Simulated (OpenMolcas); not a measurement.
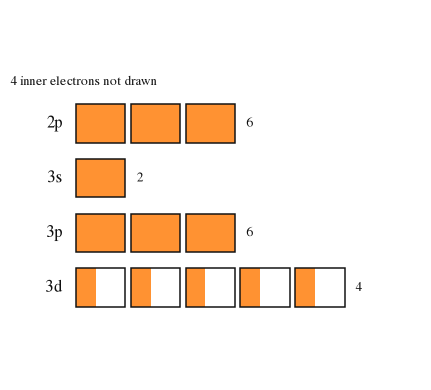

The outer shells of the leading configuration of the lowest level: a box for each of the 2l + 1 orbitals, shaded by the share of the shell that is filled, with the electron count at the right.

**Multiconfigurational calculation for Fe⁴⁺ (part 1 of 2)**

- system: Fe⁴⁺, among 6 point charges of −2 e at 2.02 Å, tetragonal octahedron (D4h), axial distortion 1.07, whose field is part of the energies.
- method: state-averaged CASSCF, active space 4 electrons in the shell 3d, basis ANO-RCC-VDZP, DKH2 scalar Hamiltonian, spin-orbit coupling by RASSI with atomic mean-field integrals (OpenMolcas)

## Input
```
&GATEWAY
Coord
1

Fe 0.0 0.0 0.0
Basis=ANO-RCC-VDZP
Group=XYZ
NoMove
AngMom=0.0 0.0 0.0
AMFI
XField
3 Angstrom 0
2.020000 0.000000 0.000000 -2.000000
0.000000 2.020000 0.000000 -2.000000
0.000000 0.000000 2.161400 -2.000000
&SEWARD
&RASSCF
FileOrb=start.orb
Symmetry=1
Spin=5
nActEl=4 0 0
Inactive=3 6
Ras2=5 0
CIRoot=5 5 1
SDav=5
CIMx=300
Iter=120 100
PrWF=0.3
OrbListing=Nothing
MaxOrb=0
>>> COPY $Project.JobIph JOB001
&RASSCF
FileOrb=start.orb
Symmetry=1
Spin=3
nActEl=4 0 0
Inactive=3 6
Ras2=5 0
CIRoot=45 45 1
SDav=45
CIMx=300
Iter=120 100
PrWF=0.3
OrbListing=Nothing
MaxOrb=0
>>> COPY $Project.JobIph JOB002
&RASSCF
FileOrb=start.orb
Symmetry=1
Spin=1
nActEl=4 0 0
Inactive=3 6
Ras2=5 0
CIRoot=50 50 1
SDav=50
CIMx=300
Iter=120 100
PrWF=0.3
OrbListing=Nothing
MaxOrb=0
>>> COPY $Project.JobIph JOB003
&RASSI
NrOfJobIphs=3 5 45 50
1 2 3 4 5
1 2 3 4 5 6 7 8 9 10 11 12 13 14 15 16 17 18 19 20 21 22 23 24 25 26 27
28 29 30 31 32 33 34 35 36 37 38 39 40 41 42 43 44 45
1 2 3 4 5 6 7 8 9 10 11 12 13 14 15 16 17 18 19 20 21 22 23 24 25 26 27
28 29 30 31 32 33 34 35 36 37 38 39 40 41 42 43 44 45 46 47 48 49 50
IphNames
JOB001
JOB002
JOB003
EJob
SpinOrbit
DIPRint=1.0
SOCoupling=1000.0
Subsets=2
Property=9
'ANGMOM' 1 'ANGMOM' 2 'ANGMOM' 3 'MLTPL  1' 1 'MLTPL  1' 2 'MLTPL  1' 3
'AMFI' 1 'AMFI' 2 'AMFI' 3
SOProperty=3
'ANGMOM' 1 'ANGMOM' 2 'ANGMOM' 3
```

The file start.orb holds starting orbitals from an earlier step. A driver script formed the levels outside the program, from RASSI's spin-orbit matrix and the active-space energies, averaged over the components of each term or state.

Hardware: 1 thread of Arm Neoverse V2, 24 GiB of memory available, shared host.

Run as:
```bash
OMP_NUM_THREADS=1 MOLCAS_MEM=1689 MOLCAS_PROJECT=a pymolcas a.inp > a.log  # once for each step of the input, in one work folder
```

## The program's output (extracts)
```
--- SEWARD ---
Basis set label: FE.ANO-RCC...5S4P2D1F.

      Electronic valence basis set:
      ------------------
      Associated Effective Charge  26.000000 au
      Associated Actual Charge     26.000000 au
      Nuclear Model: Point charge

      Shell  nPrim  nBasis  Cartesian Spherical Contaminant
         s      21       5        X
         p      15       4        X
         d      10       2                 X
         f       6       1                 X
                  Relativistic Douglas-Kroll-Hess integrals:
                    - DKH order of Hamiltonian: 2
                    - DKH order of Properties : 0
                  Atomic mean-field integrals
--- RASSCF ---
Wave function specifications:
      -----------------------------

      Number of closed shell electrons          18
      Number of electrons in active shells       4
      Max number of holes in RAS1 space          0
      Max nr of electrons in RAS3 space          0
      Number of inactive orbitals                9
      Number of active orbitals                  5
      Number of secondary orbitals              20
      Spin quantum number                      2.0
      State symmetry                             1
Orbital specifications:
      -----------------------

      Symmetry species                           1   2
                                                ag  au
      Frozen orbitals                            0   0
      Inactive orbitals                          3   6
      Active orbitals                            5   0
      RAS1 orbitals                              0   0
      RAS2 orbitals                              5   0
      RAS3 orbitals                              0   0
      Secondary orbitals                         7  13
      Deleted orbitals                           0   0
      Number of basis functions                 15  19
      Number of CSFs                             5
      Number of root(s) required                 5
      Iter CI   SX   CI       RASSCF       Energy    max ROT     max BLB   max BLB  Level Ln srch  Step   QN
          iter iter root      energy       change     param      element    value   shift minimum  type update
 Nr of preliminary CI iterations:   1
      Total energies have been shifted. Add                -1000.00 au
        1   1    6    0  -279.21089031    0.00E+00   2.38E-01*   4  10 2 -6.52E-01*  0.00   0.00    SX    NO
        2   1    6    0  -279.78202135   -5.71E-01* -2.53E-02    6  12 2  2.39E-01*  0.00   0.00    SX    NO
        3   1    5    0  -279.79803608   -1.60E-02* -2.19E-02    4  10 2 -3.65E-02*  0.00   0.00    SX    NO
        4   1    5    0  -279.79974280   -1.71E-03*  9.36E-03    6  12 2  2.30E-02*  0.00   0.00    SX    NO
        5   1    5    0  -279.80009099   -3.48E-04* -3.04E-03    4  10 2 -1.02E-02*  0.00   0.68    QN   YES
        6   1    4    0  -279.80019316   -1.02E-04* -1.63E-04    4  10 2 -1.14E-04*  0.00   1.02    QN   YES
        7   1    4    0  -279.80019319   -3.65E-08*  1.00E-04    6  10 1 -6.55E-05   0.00   0.77    QN   YES
        8   1    4    0  -279.80019320   -6.47E-09  -1.90E-05    6  10 1  1.55E-05   0.00   0.79    QN   YES
      Convergence after  8 iterations
        9   1    4    0  -279.80019320   -7.21E-10  -1.90E-05    4  10 2 -1.42E-06   0.00   0.79    QN   YES
      Natural orbitals and occupation numbers for root  1
      sym 1:   1.000000   1.000000   1.000000   1.000000   0.000000
      Natural orbitals and occupation numbers for root  2
      sym 1:   1.000000   1.000000   0.000000   1.000000   1.000000
      Natural orbitals and occupation numbers for root  3
      sym 1:   0.000000   1.000000   1.000000   1.000000   1.000000
::    RASSCF root number  1 Total energy:  -1279.80909961
::    RASSCF root number  2 Total energy:  -1279.80123206
::    RASSCF root number  3 Total energy:  -1279.80001159
::    RASSCF root number  4 Total energy:  -1279.79531137
::    RASSCF root number  5 Total energy:  -1279.79531137
--- RASSCF ---
Wave function specifications:
      -----------------------------

      Number of closed shell electrons          18
      Number of electrons in active shells       4
      Max number of holes in RAS1 space          0
      Max nr of electrons in RAS3 space          0
      Number of inactive orbitals                9
      Number of active orbitals                  5
      Number of secondary orbitals              20
      Spin quantum number                      1.0
      State symmetry                             1
Orbital specifications:
      -----------------------

      Symmetry species                           1   2
                                                ag  au
      Frozen orbitals                            0   0
      Inactive orbitals                          3   6
      Active orbitals                            5   0
      RAS1 orbitals                              0   0
      RAS2 orbitals                              5   0
      RAS3 orbitals                              0   0
      Secondary orbitals                         7  13
      Deleted orbitals                           0   0
      Number of basis functions                 15  19
      Number of CSFs                            45
      Number of root(s) required                45
      Iter CI   SX   CI       RASSCF       Energy    max ROT     max BLB   max BLB  Level Ln srch  Step   QN
          iter iter root      energy       change     param      element    value   shift minimum  type update
 Nr of preliminary CI iterations:   1
      Total energies have been shifted. Add                -1000.00 au
        1   1    5    0  -279.61325020    0.00E+00   1.47E-02    5  12 1 -1.72E-02*  0.00   0.00    SX    NO
        2   1    5    0  -279.61406977   -8.20E-04* -4.70E-03    6  10 2 -1.40E-02*  0.00   0.00    SX    NO
        3   1    5    0  -279.61417367   -1.04E-04*  2.34E-03    6  10 2  5.36E-03*  0.00   0.00    SX    NO
        4   1    4    0  -279.61419512   -2.14E-05* -1.07E-03    6  10 2 -2.57E-03*  0.00   0.00    SX    NO
        5   1    4    0  -279.61419971   -4.60E-06*  3.38E-04    6  10 2  1.18E-03*  0.00   0.68    QN   YES
        6   1    3    0  -279.61420096   -1.25E-06*  5.99E-06    6  10 1 -2.64E-06   0.00   1.00    QN   YES
        7   1    3    0  -279.61420096   -1.73E-11   2.44E-06    6  10 1  1.82E-06   0.00   0.59    QN   YES
      Convergence after  7 iterations
        8   1    3    0  -279.61420096   -1.50E-11   2.44E-06    4   9 2  1.25E-08   0.00   0.59    QN   YES
      Natural orbitals and occupation numbers for root  1
      sym 1:   1.020232   1.435808   0.361424   0.947670   0.234866
      Natural orbitals and occupation numbers for root  2
      sym 1:   0.361424   0.947670   1.020232   1.435808   0.234866
      Natural orbitals and occupation numbers for root  3
      sym 1:   0.151605   1.332907   0.978276   0.978276   0.558936
::    RASSCF root number  1 Total energy:  -1279.68628318
::    RASSCF root number  2 Total energy:  -1279.68628318
::    RASSCF root number  3 Total energy:  -1279.68540508
::    RASSCF root number  4 Total energy:  -1279.68416012
::    RASSCF root number  5 Total energy:  -1279.68140856
::    RASSCF root number  6 Total energy:  -1279.67843975
::    RASSCF root number  7 Total energy:  -1279.67843975
::    RASSCF root number  8 Total energy:  -1279.67782337
::    RASSCF root number  9 Total energy:  -1279.67722563
::    RASSCF root number 10 Total energy:  -1279.67549809
::    RASSCF root number 11 Total energy:  -1279.67549809
::    RASSCF root number 12 Total energy:  -1279.66677801
::    RASSCF root number 13 Total energy:  -1279.66669404
::    RASSCF root number 14 Total energy:  -1279.66669404
::    RASSCF root number 15 Total energy:  -1279.66450098
::    RASSCF root number 16 Total energy:  -1279.66196010
::    RASSCF root number 17 Total energy:  -1279.66056473
::    RASSCF root number 18 Total energy:  -1279.66056473
::    RASSCF root number 19 Total energy:  -1279.65479543
::    RASSCF root number 20 Total energy:  -1279.65386059
::    RASSCF root number 21 Total energy:  -1279.65386059
::    RASSCF root number 22 Total energy:  -1279.65251621
::    RASSCF root number 23 Total energy:  -1279.64803254
::    RASSCF root number 24 Total energy:  -1279.64803254
::    RASSCF root number 25 Total energy:  -1279.64795660
::    RASSCF root number 26 Total energy:  -1279.64793926
::    RASSCF root number 27 Total energy:  -1279.64746161
::    RASSCF root number 28 Total energy:  -1279.64117097
::    RASSCF root number 29 Total energy:  -1279.64117097
::    RASSCF root number 30 Total energy:  -1279.64067485
--- RASSCF ---
Wave function specifications:
      -----------------------------

      Number of closed shell electrons          18
      Number of electrons in active shells       4
      Max number of holes in RAS1 space          0
      Max nr of electrons in RAS3 space          0
      Number of inactive orbitals                9
      Number of active orbitals                  5
      Number of secondary orbitals              20
      Spin quantum number                      0.0
      State symmetry                             1
Orbital specifications:
      -----------------------

      Symmetry species                           1   2
                                                ag  au
      Frozen orbitals                            0   0
      Inactive orbitals                          3   6
      Active orbitals                            5   0
      RAS1 orbitals                              0   0
      RAS2 orbitals                              5   0
      RAS3 orbitals                              0   0
      Secondary orbitals                         7  13
      Deleted orbitals                           0   0
      Number of basis functions                 15  19
      Number of CSFs                            50
      Number of root(s) required                50
      Iter CI   SX   CI       RASSCF       Energy    max ROT     max BLB   max BLB  Level Ln srch  Step   QN
          iter iter root      energy       change     param      element    value   shift minimum  type update
 Nr of preliminary CI iterations:   1
      Total energies have been shifted. Add                -1000.00 au
        1   1    5    0  -279.52168759    0.00E+00   7.17E-03    7  14 1 -8.45E-03*  0.00   0.00    SX    NO
        2   1    5    0  -279.52190150   -2.14E-04* -2.23E-03    4  12 2 -7.17E-03*  0.00   0.00    SX    NO
        3   1    4    0  -279.52192762   -2.61E-05* -1.12E-03    4  12 2  2.66E-03*  0.00   0.00    SX    NO
        4   1    4    0  -279.52193292   -5.29E-06* -5.02E-04    4  12 2 -1.27E-03*  0.00   0.00    SX    NO
        5   1    4    0  -279.52193403   -1.11E-06*  1.58E-04    4  12 2  5.78E-04*  0.00   0.69    QN   YES
        6   1    3    0  -279.52193432   -2.94E-07* -2.08E-06    6  10 1 -9.31E-07   0.00   1.00    QN   YES
        7   1    2    0  -279.52193432   -2.50E-12  -7.98E-07    6  10 1  5.56E-07   0.00   0.73    QN   YES
      Convergence after  7 iterations
        8   1    2    0  -279.52193432   -1.82E-12  -7.98E-07    6   9 1  2.52E-08   0.00   0.73    QN   YES
      Natural orbitals and occupation numbers for root  1
      sym 1:   0.219547   1.230066   0.463804   1.230066   0.856516
      Natural orbitals and occupation numbers for root  2
      sym 1:   0.090773   1.395329   0.518920   0.928272   1.066707
      Natural orbitals and occupation numbers for root  3
      sym 1:   0.090773   0.928272   1.066707   1.395329   0.518920
::    RASSCF root number  1 Total energy:  -1279.62747632
::    RASSCF root number  2 Total energy:  -1279.62704011
::    RASSCF root number  3 Total energy:  -1279.62704011
::    RASSCF root number  4 Total energy:  -1279.62612636
::    RASSCF root number  5 Total energy:  -1279.62205768
::    RASSCF root number  6 Total energy:  -1279.61986053
::    RASSCF root number  7 Total energy:  -1279.61851832
::    RASSCF root number  8 Total energy:  -1279.61851832
::    RASSCF root number  9 Total energy:  -1279.61755412
::    RASSCF root number 10 Total energy:  -1279.61755373
::    RASSCF root number 11 Total energy:  -1279.61745905
::    RASSCF root number 12 Total energy:  -1279.61632187
::    RASSCF root number 13 Total energy:  -1279.61632187
::    RASSCF root number 14 Total energy:  -1279.61240642
::    RASSCF root number 15 Total energy:  -1279.61152175
::    RASSCF root number 16 Total energy:  -1279.61152175
::    RASSCF root number 17 Total energy:  -1279.60771601
::    RASSCF root number 18 Total energy:  -1279.60475008
::    RASSCF root number 19 Total energy:  -1279.60186861
::    RASSCF root number 20 Total energy:  -1279.59997582
::    RASSCF root number 21 Total energy:  -1279.59997582
::    RASSCF root number 22 Total energy:  -1279.59765123
::    RASSCF root number 23 Total energy:  -1279.57448772
::    RASSCF root number 24 Total energy:  -1279.56811449
::    RASSCF root number 25 Total energy:  -1279.56529987
::    RASSCF root number 26 Total energy:  -1279.55823290
::    RASSCF root number 27 Total energy:  -1279.55823290
::    RASSCF root number 28 Total energy:  -1279.55545251
::    RASSCF root number 29 Total energy:  -1279.52762437
::    RASSCF root number 30 Total energy:  -1279.52656981
```

(Continued in part 2.) Outcome of the run: converged.

Timing: the OpenMolcas run behind this needed 19 s on one thread of Arm Neoverse V2. The machine was shared, so the time is rough.
